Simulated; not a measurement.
**Cs2KAlF6: densities and their changes**

Space group Fm-3m; the calculation finds a residual pressure of about −3 GPa at this fixed cell. The cell comes from a database of computed structures, not from a measurement.

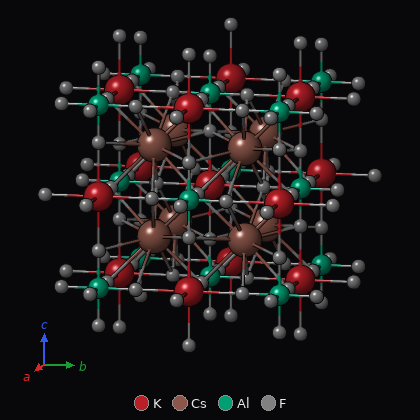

The conventional cell.

```
K Cs Al F
1.0
     9.04323    0.00000    0.00000
     0.00000    9.04323    0.00000
     0.00000    0.00000    9.04323
K Cs Al F
4 8 4 24
Cartesian
  4.5216 0.0000 0.0000
  0.0000 4.5216 0.0000
  0.0000 0.0000 4.5216
  4.5216 4.5216 4.5216
  2.2608 2.2608 2.2608
  6.7824 6.7824 2.2608
  6.7824 2.2608 6.7824
  2.2608 6.7824 6.7824
  6.7824 2.2608 2.2608
  2.2608 6.7824 2.2608
  2.2608 2.2608 6.7824
  6.7824 6.7824 6.7824
  0.0000 0.0000 0.0000
  4.5216 4.5216 0.0000
  4.5216 0.0000 4.5216
  0.0000 4.5216 4.5216
  0.0000 0.0000 1.8541
  4.5216 4.5216 1.8541
  4.5216 0.0000 6.3757
  0.0000 4.5216 6.3757
  7.1891 0.0000 0.0000
  2.6675 4.5216 0.0000
  2.6675 0.0000 4.5216
  7.1891 4.5216 4.5216
  4.5216 0.0000 2.6675
  0.0000 4.5216 2.6675
  0.0000 0.0000 7.1891
  4.5216 4.5216 7.1891
  0.0000 1.8541 0.0000
  4.5216 6.3757 0.0000
  4.5216 1.8541 4.5216
  0.0000 6.3757 4.5216
  4.5216 2.6675 0.0000
  0.0000 7.1891 0.0000
  0.0000 2.6675 4.5216
  4.5216 7.1891 4.5216
  1.8541 0.0000 0.0000
  6.3757 4.5216 0.0000
  6.3757 0.0000 4.5216
  1.8541 4.5216 4.5216
```

Computed with an electronic-structure code, DFT PBEsol, scalar-relativistic, plane waves, PAW.

Core electrons are frozen (PAW), so the maps are meaningful between the atoms, not at the nuclei.

Part 1: Bonding charge

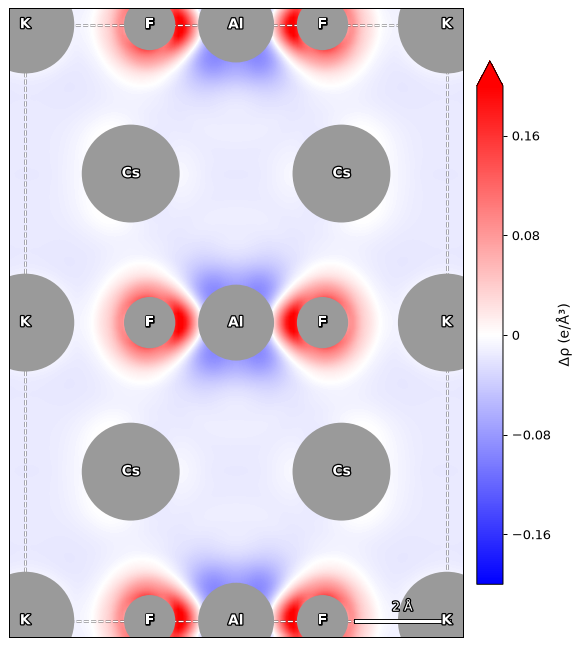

Bonding charge density, ρ(crystal) − Σ ρ(neutral atoms): a map on the (110) plane of the conventional cell, with grey discs over the atomic cores. Cores are masked to 1.0 Å (K), 1.0 Å (Cs), 0.8 Å (Al) and 0.6 Å (F).

Describe the bonding charge.

Al–F (1.85 Å): Δρ is +0.09 e/Å³ at the midpoint (close to a masked core, so read it with care).
- F–K (2.67 Å): Δρ is about zero at the midpoint, so little or no bond charge builds up halfway.
- Cs–F (3.22 Å): Δρ is −0.010 e/Å³ at the midpoint, so little or no bond charge builds up halfway.
- Over the whole cell, outside the masked cores, the largest gain, 0.23 e/Å³, lies 0.7 Å from a fluorine nucleus and 1.2 Å from an aluminium one, and the largest loss, 0.09 e/Å³, lies 0.9 Å from an aluminium nucleus and 1.5 Å from a fluorine one.
- In all about 0.20 e an atom is rearranged against the free atoms.
- Bader charges: K +0.89, Cs +0.90, Al +2.59 and F −0.88 e.

Part 2: Taking out a sublattice

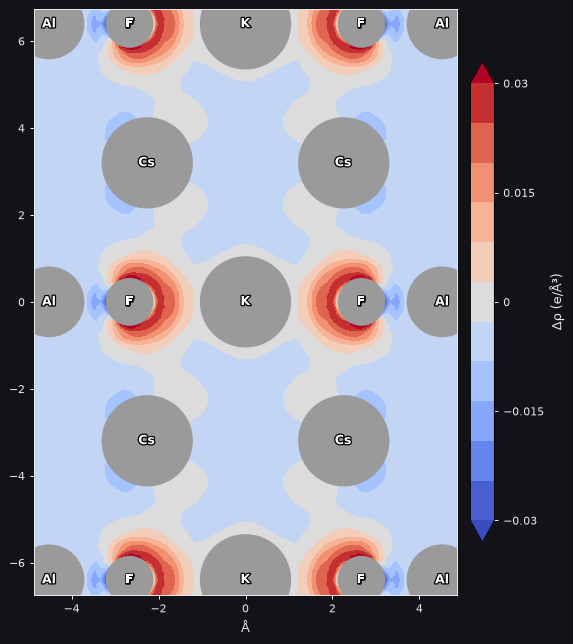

Density of the crystal less the densities of its K sublattice and of the rest (Cs, Al and F), each computed alone with the atoms in place (the rest with spin, the K sublattice without): a map on the (110) plane of the conventional cell, with grey discs over the atomic cores. Cores are masked to 1.0 Å (K), 1.0 Å (Cs), 0.8 Å (Al) and 0.6 Å (F).

How does charge move when the K sublattice is put in?

Over the whole cell, outside the masked cores, the largest gain lies at the edge of the masked core of F, and the largest loss lies at the edge of the masked core of F. About 0.5 e is rearranged for each K atom. By Bader's partition K carries +0.89 e, so it gives electrons to the rest.

How much energy binds the K sublattice to the rest, with both frozen?

E(crystal) − E(K sublattice) − E(rest) is −6.7 eV for each K atom (negative: bound). The references are the frozen sublattices, not the elements, so this isn't a formation energy. A moment in a sublattice run without spin would make it less negative.

Part 3: Doping

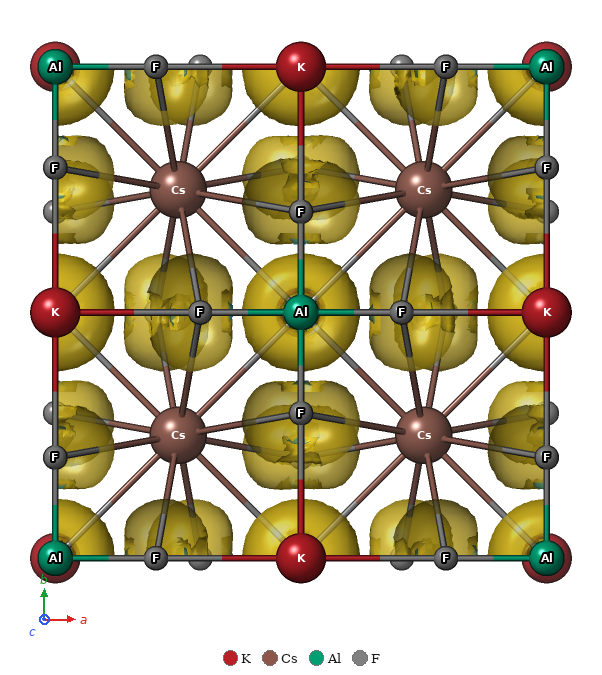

Where the hole sits when 0.25 electron is taken from the 10-atom cell of the calculation (uniform compensating background, atoms fixed); the change of density for each carrier, counted positive where the carrier is: yellow surfaces at +0.01 and cyan ones at −0.01 1/Å³, in the conventional cell seen along the c axis (the regions close to the nuclei are left out). Cores are masked to 1.0 Å (K), 1.0 Å (Cs), 0.8 Å (Al) and 0.6 Å (F).

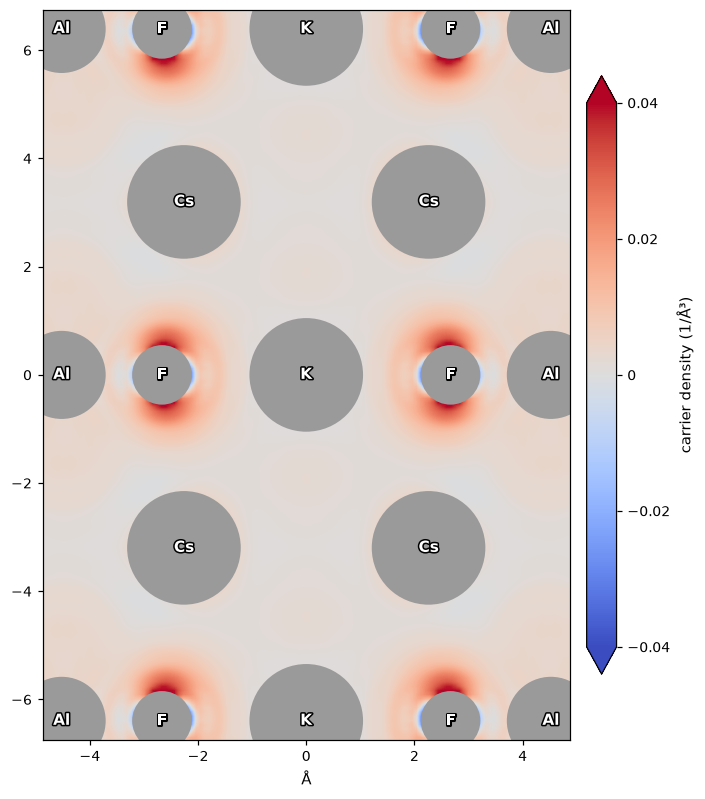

Also shown: a map on the (101) plane of the conventional cell, with grey discs over the atomic cores.

On which atoms does the carrier sit?

Summed over atomic cells sized by the Bader volumes, the hole divides as F about 80 %, Cs about 15 %, K little and Al little; the most favoured element is F, which fills 50 % of the volume. Over the whole cell, outside the cores, it is densest at the edge of the masked core of F. The counter-flow of charge adds up to under 0.1 e for each carrier. These are shares of the net change, screening included; the states that take the carrier can be more concentrated.

Run times: 44 s (base cell), 62 s (the rest), 3.2 s (sublattice K) and 44 s (hole), on 2 threads of Arm Neoverse N1, with other jobs on the host.
